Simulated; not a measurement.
# The self-interstitial F_i (6-fold void) in LiTaF6 (R-3) at charge 0, part 2 of 3

Wanted: the geometry of F_i (6-fold void) at charge 0 in LiTaF6 (R-3), and the states that it brings. We take a cell of 64 host atoms with 1 F put in.

Plane-wave PAW DFT, LDA; relaxation and single points of a defect supercell.

So far: Starting point; Relaxing the atoms, LDA.

## Step 2: Relaxing the atoms, LDA (continued)

Level of this step: plane-wave PAW DFT, LDA; relaxation of all atoms of a defect supercell.

Relaxation path (22 of 38):

| step | energy less that of the first step (eV) | largest force component (eV/Å) |
| --- | --- | --- |
| 1 | 0.0000 | 3.0930 |
| 3 | -2.2100 | 0.6978 |
| 5 | -2.3601 | 0.2955 |
| 6 | -2.4101 | 0.2546 |
| 8 | -2.5291 | 0.4728 |
| 10 | -2.7976 | 0.4018 |
| 12 | -2.8483 | 0.4386 |
| 13 | -2.8740 | 0.3114 |
| 15 | -2.8915 | 0.1122 |
| 17 | -2.8961 | 0.1396 |
| 19 | -2.9113 | 0.0914 |
| 20 | -2.9138 | 0.5151 |
| 22 | -2.9469 | 0.2562 |
| 24 | -2.9530 | 0.1532 |
| 26 | -2.9566 | 0.0291 |
| 27 | -2.9573 | 0.0200 |
| 29 | -2.9585 | 0.0123 |
| 31 | -2.9615 | 0.1470 |
| 33 | -2.9423 | 0.6792 |
| 34 | -2.9864 | 0.0656 |
| 36 | -2.9942 | 0.0271 |
| 38 | -2.9951 | 0.0079 |

Relaxation steps 11, 23, 28, 33 were tried and not accepted.

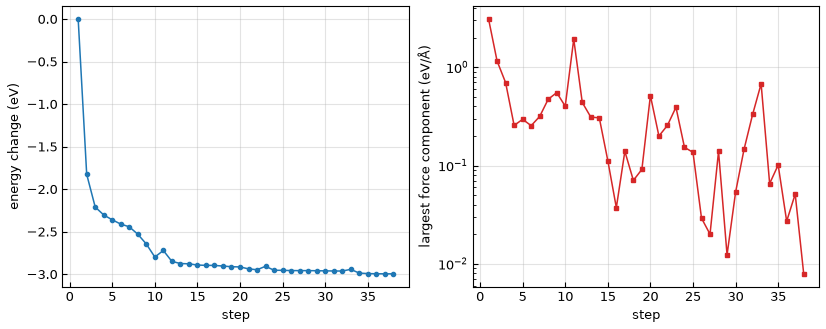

Energy and largest force along the relaxation.

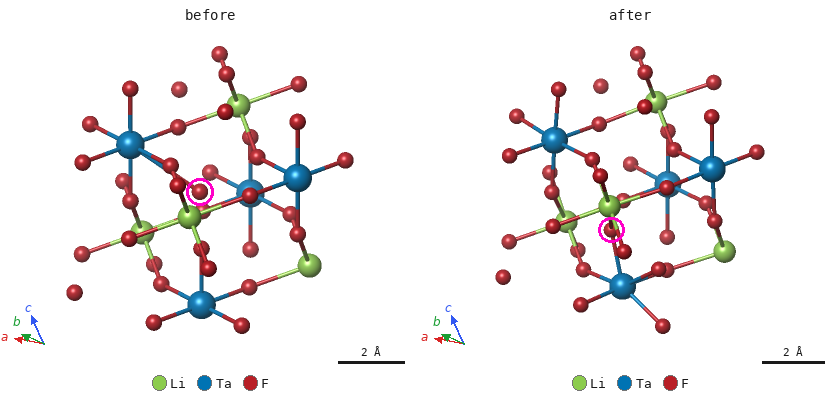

Before and after: the atoms that start within 5 Å of the centre. F65, which moves most, is ringed if it is among them. Bonds to atoms that aren't drawn are left out.

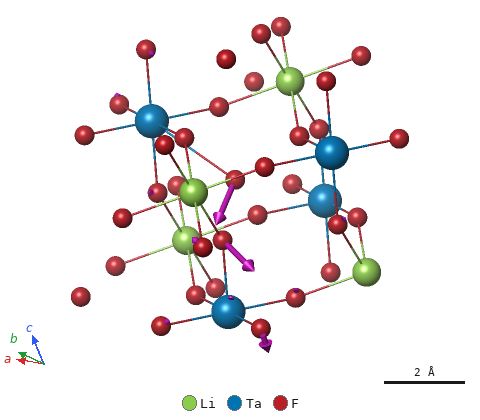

Displacements in the relaxation from the typed sites near the centre, scaled, the mean shift taken out; the longest in the cell stands for 1.74 Å. Bonds to atoms that aren't drawn are left out.

The atoms that moved most (Å, from the sites as typed, ahead of the random displacement, the mean shift of all atoms taken out):

| atom | dx | dy | dz | length |
| --- | --- | --- | --- | --- |
| F65 | -0.584 | 1.583 | -0.410 | 1.737 |
| F23 | -0.872 | 0.412 | -1.400 | 1.700 |
| F27 | 0.498 | 0.282 | -0.458 | 0.733 |
| F44 | 0.182 | -0.092 | 0.210 | 0.292 |
| F22 | -0.081 | -0.014 | 0.225 | 0.240 |
| F28 | 0.161 | -0.111 | 0.113 | 0.226 |
| F46 | -0.049 | -0.086 | 0.104 | 0.144 |
| F31 | -0.081 | 0.018 | -0.115 | 0.142 |

The largest force component ends at 0.0079 eV/Å, within the tolerance of 0.02 eV/Å. The energy fell by 3.00 eV, counted from the randomly displaced start.

Neighbours of F65 at the end:

| atom | distance (Å) |
| --- | --- |
| Ta50 | 1.941 |
| Li17 | 2.058 |
| F23 | 2.208 |
| F38 | 2.439 |
| F19 | 2.527 |
| F36 | 2.596 |
| F64 | 2.690 |
| F21 | 2.713 |

## Step 3: Single point

Defect states can disperse in a cell of this size, so the energy is taken again at a 2×2×2 shifted mesh, on the relaxed structure. This run also reports how far each state near the gap is spread, and the spin density at the nuclei.

The sampling is now a 2×2×2 shifted mesh.

Input file q0_M1.point/input.yaml:

```yaml
crystal:
  checkpoint: "../q0_M1.relax.run"
  host: checkpoint
basis:
  ecutwfc: 420
  xc_grid: 2
hamiltonian:
  xc: lda
kpoints:
  mp_grid: { grid: [2, 2, 2], shift: [0.5, 0.5, 0.5] }
magnetization:
  spin_polarized: true
  initial_magnetization: 1
  spin_locking: { lock_magnetization: hard }
scf:
  occupations: { method: fermi_dirac, width: 0.01 }
  max_iter: 60
output:
  forces: true
  eigenvalues: true
  charged_corrections:
    epsilon: 2.33
    static_epsilon: [6.24, 6.24, 6.42]
    defect_position: [0.403011, 0.403011, 0.403011]
  eigenstates: { localisation: true }
  populations: true
  efg: {}
checkpoint:
  write: "../q0_M1.point.run"
  compress: false
  write_wavefunctions: false
  write_every: 100000
```

Started as:

```sh
> dft run input.yaml --threads 4 --pin off --max-ram 6594MiB --backend cpu --events-out ev --progress --plain --runs-dir out
```

Numbers of over 12 decimals in the logs are rounded to 6 here.

The log of the run:

```text
[...]
crystal.checkpoint: the structure is that of <dir>, a `relax` run, at its step 38: its result, under lda at a charge of 0 e; 65 atoms read, 2 with a starting moment; this run starts in the magnetic order that was found there; [...]
Ta: output.efg is read without spin–orbit coupling, which moves field gradients at and beside such atoms by some per cent and up to a factor of two; PAW files take it under magnetization.noncollinear and magnetization.spin_orbit
[...]
Crystal: 65 atoms, lattice volume = 779.824 Å³
Basis set: ecut = 420 eV, 15251 PW (Γ), exchange–correlation on 144×144×144 points (8 copies of the dense FFT grid, shifted against one another)
Bands: 301, of which v1, the nominal top of the filled ones, is band 236 counted from 1 (235 counted from 0)
Symmetry: 1 space group operations
[...]
k-points: 4 of 8 (time reversal used)
[...]
Starting moments: Σ|m| = 1 μB on 2 of 65 sites
[...]
SCF iter   1: F=—  HF=-118054.564991 eV  |F-HF|=—  |Δ(HF+E_count)|=         —  Δρ=4.19e-2 (↑3.92e-2 ↓4.19e-2)  dr2=6.45e1  dr2_m=4.43e-1  M=1.000 μB ∫|m|=1.139 μB  β_m=0.30  ethr=3.10e-3  ⟨swp⟩=6.0  Hψ=8316  notcnv=0  defer=186
[...]
SCF iter  16: F=-118037.400648 eV  HF=-118037.400648 eV  |F-HF|=2.85e-9  |Δ(HF+E_count)|=   6.02e-9  Δρ=5.82e-7 (↑2.49e-7 ↓5.82e-7)  dr2=3.52e-9  dr2_m=4.42e-10  M=1.000 μB ∫|m|=1.112 μB  ethr=8.77e-12  ⟨swp⟩=3.0  Hψ=5060  notcnv=0
SCF 1 converged in 16 iterations: F = -118037.400648 eV  dr2 = 3.52e-9
[...]
SCF converged after 16 iterations
[...]
Magnetization: 1.0000 μB (236.0000 up, 235.0000 down)
Absolute magnetization: 1.1128 μB (∫|ρ↑−ρ↓|, with the PAW one-centre terms)
[...]
Per-site moments (μB) at R_I (Å): [(-1.1458220356340585e-6, 0.791709), (-6.223850062449728e-5, 0.779418), (6.571636322940327e-5, 0.781317), [... 62 left out ...]
Free energy (F): -118037.400648 eV
[...]
Internal energy: -118037.400648 eV  (E = F + TS)
E sigma→0 (E₀):  -118037.400648 eV
Fermi energy:    1.644580 (↑ 4.257960, ↓ 1.556437) eV
[...]
--- Forces (eV/Å), atoms counted from 1 ---
  atom   1  Li     0.00018638     0.00040055     0.00055778
  atom   2  Ta    -0.00820584    -0.00409371    -0.00776748
  [... 6 atoms left out ...]
  atom   9  Li     0.00086366    -0.00018493    -0.00051917
  [... 3 atoms left out ...]
  atom  13  F     -0.00283697    -0.00063661     0.00656639
  atom  14  F      0.00195760    -0.00476770    -0.00322974
  [... 2 atoms left out ...]
  atom  17  Li    -0.00667749    -0.00137808     0.00177943
  [... 1 atom left out ...]
  atom  19  F     -0.00174377     0.00304950     0.00231314
  [... 13 atoms left out ...]
  atom  33  Li    -0.00037849    -0.00241457     0.00220785
  [... 2 atoms left out ...]
  atom  36  F      0.00536903     0.00371340     0.00093273
  [... 3 atoms left out ...]
  atom  40  F      0.00201723     0.00393136    -0.00140287
  [... 17 atoms left out ...]
  atom  58  Ta     0.00389565    -0.00412811     0.00293973
  [... 6 atoms left out ...]
  atom  65  F     -0.00190141    -0.00020663    -0.00566286
  max |Σ_I F_I| component: 7.61e-6 eV/Å
--- PAW observables at the nuclei: V_zz in 10²¹ V/m², potentials from the cell's mean, atoms counted from 1 ---
  [... 16 lines on atoms farther from the defect left out ...]
  atom   9  Li V_zz =    +0.013784   η = 0.6658   by run symmetry: allowed
            electrostatic potential = -167.778029 V   contact ρ = 91.277348 e/Å³   contact ρ_s (e/Å³): all electrons -0.000005, valence -0.000005
  [... 6 lines on atoms farther from the defect left out ...]
  atom  13  F  V_zz =    +4.170833   η = 0.0745   by run symmetry: allowed
[...]
atom  14  F  V_zz =    +4.314115   η = 0.1615   by run symmetry: allowed
[...]
atom  17  Li V_zz =    +0.051796   η = 0.5730   by run symmetry: allowed
[...]
atom  19  F  V_zz =    +4.489969   η = 0.1738   by run symmetry: allowed
[...]
atom  33  Li V_zz =    +0.014100   η = 0.1891   by run symmetry: allowed
[...]
atom  36  F  V_zz =    +3.943394   η = 0.0645   by run symmetry: allowed
[...]
atom  40  F  V_zz =    +4.191324   η = 0.1454   by run symmetry: allowed
[...]
atom  58  Ta V_zz =    -3.867326   η = 0.4804   by run symmetry: allowed
[...]
atom  65  F  V_zz =    +4.727906   η = 0.6673   by run symmetry: allowed
[...]
--- Band table (eV; the first three rows and the last of 8) ---
[...]
[... further k-points left out ...]
--- Löwdin populations: 65 sites ---
  site symbol       q [e]    m [muB]
     0     Li      2.2745    -0.0002
     1     Ta     10.9634    -0.0004
  [... 6 atoms left out ...]
     8     Li      2.2726    -0.0000
  [... 3 atoms left out ...]
    12      F      7.4218     0.0001
    13      F      7.4241     0.0000
  [... 2 atoms left out ...]
    16     Li      2.2767    -0.0006
  [... 1 atom left out ...]
    18      F      7.4212     0.0042
  [... 13 atoms left out ...]
    32     Li      2.2757    -0.0001
  [... 2 atoms left out ...]
    35      F      7.4124     0.0048
  [... 3 atoms left out ...]
    39      F      7.4204     0.0002
  [... 17 atoms left out ...]
    57     Ta     10.9642    -0.0010
  [... 6 atoms left out ...]
    64      F      7.3900     0.1179
  spilling = 0.003886 (of n_electrons = 471.000000)
```

Wall time 4.1 min (4 threads of Arm Neoverse V2, shared host); peak memory 4.5 GiB.

Under LDA at a 2×2×2 shifted mesh the largest force component on this structure is 0.01 eV/Å.

From eigenstates.tsv, first k-point; energies on the run's zero. The participation number counts the atoms that a state is spread over, of 65; bands count from 0.

| spin | band | energy (eV) | occupation | participation | largest share on | share |
| --- | --- | --- | --- | --- | --- | --- |
| down | 229 | 0.726 | 1.00 | 37.2 | F29 | 0.05 |
| down | 230 | 0.741 | 1.00 | 33.8 | F4 | 0.06 |
| down | 231 | 0.772 | 1.00 | 19.9 | F44 | 0.13 |
| down | 232 | 0.867 | 1.00 | 10.3 | F23 | 0.21 |
| down | 233 | 0.933 | 1.00 | 7.2 | F44 | 0.32 |
| down | 234 | 1.036 | 1.00 | 5.7 | F65 | 0.35 |
| down | 235 | 2.087 | 0.00 | 3.4 | F23 | 0.40 |
| down | 236 | 7.307 | 0.00 | 8.7 | Ta50 | 0.30 |
| down | 237 | 7.338 | 0.00 | 16.0 | Ta18 | 0.14 |
| down | 238 | 7.345 | 0.00 | 14.9 | Ta34 | 0.17 |
| down | 239 | 7.360 | 0.00 | 12.9 | Ta58 | 0.15 |
| up | 230 | 0.726 | 1.00 | 36.9 | F44 | 0.08 |
| up | 231 | 0.737 | 1.00 | 33.5 | F3 | 0.06 |
| up | 232 | 0.765 | 1.00 | 22.7 | F4 | 0.11 |
| up | 233 | 0.790 | 1.00 | 24.2 | F65 | 0.11 |
| up | 234 | 0.819 | 1.00 | 13.4 | F44 | 0.14 |
| up | 235 | 1.208 | 1.00 | 6.2 | F65 | 0.21 |
| up | 236 | 7.301 | 0.00 | 6.7 | Ta50 | 0.36 |
| up | 237 | 7.337 | 0.00 | 16.2 | Ta18 | 0.14 |
| up | 238 | 7.344 | 0.00 | 15.1 | Ta34 | 0.17 |
| up | 239 | 7.357 | 0.00 | 13.0 | Ta58 | 0.15 |
| up | 240 | 7.384 | 0.00 | 16.1 | Ta26 | 0.13 |

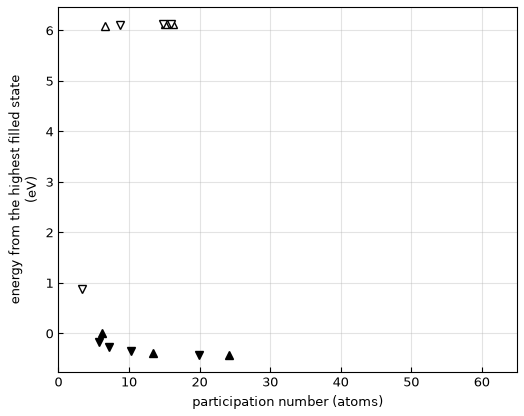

States next to the filling edge at the first k-point: energy against spread. Filled marks are occupied, open marks empty; triangles up and down are the spins.

Under LDA at the first k-point of a 2×2×2 shifted mesh, the highest filled state is spin up, spread over 6 of 65 atoms, and the lowest empty one, 0.88 eV above it, is spin down, spread over 3 of 65 atoms.

Valence electrons by atom (Löwdin), nearest atoms first, with the excess over far atoms of the same element, which can also hold differences between inequivalent host sites (the log counts sites from 0):

| atom | distance from the centre (Å) | electrons | excess |
| --- | --- | --- | --- |
| F65 | 1.73 | 7.390 | -0.027 |
| F40 | 2.07 | 7.420 | 0.004 |
| F14 | 2.08 | 7.424 | 0.008 |
| F19 | 2.13 | 7.421 | 0.005 |
| F13 | 2.16 | 7.422 | 0.005 |
| F36 | 2.27 | 7.412 | -0.004 |
| Ta58 | 2.60 | 10.964 | 0.002 |
| Li17 | 2.87 | 2.277 | 0.004 |

The largest moments in the atoms' spheres: F23 0.40, F27 0.35, F65 0.11, F44 0.04, F31 0.03, F38 0.02 μB.

Contact couplings A = (2/3) μ0 ge μB gN μN ρs / (2S h), for each element's most abundant magnetic isotope:

| atom | isotope | distance from the centre (Å) | contact spin density (e/Å³) | A (MHz) |
| --- | --- | --- | --- | --- |
| F27 | 19F | 4.92 | 0.103 | 64.5 |
| Ta50 | 181Ta | 3.32 | -0.758 | -60.9 |
| F23 | 19F | 3.52 | 0.0916 | 57.1 |
| F31 | 19F | 3.91 | 0.0772 | 48.1 |
| F65 | 19F | 1.73 | 0.0204 | 12.7 |
| F44 | 19F | 5.01 | 0.0144 | 9.0 |
| F38 | 19F | 3.19 | -0.00836 | -5.2 |
| F5 | 19F | 3.27 | -0.00403 | -2.5 |
| F64 | 19F | 4.37 | -0.00395 | -2.5 |
| F4 | 19F | 3.37 | -0.00351 | -2.2 |

(Part 2 of 3 ends here.)

[Logs are printed without paths, hosts, clocks, repeated set-up lines and the standing remarks that a program may print on its own settings, such as how far it seeks lower states.]

[Hosts, paths, dates, database ids (printed as entryN), source tags and the programs' standing remarks are cut or masked in the printed files.]

[A defect's name tells the site on which it was built; relaxed atoms can leave that site.]

[For some hosts the program warned that the k-mesh of the response run may be too coarse for force constants and the static dielectric constant; such warnings are not shown here.]
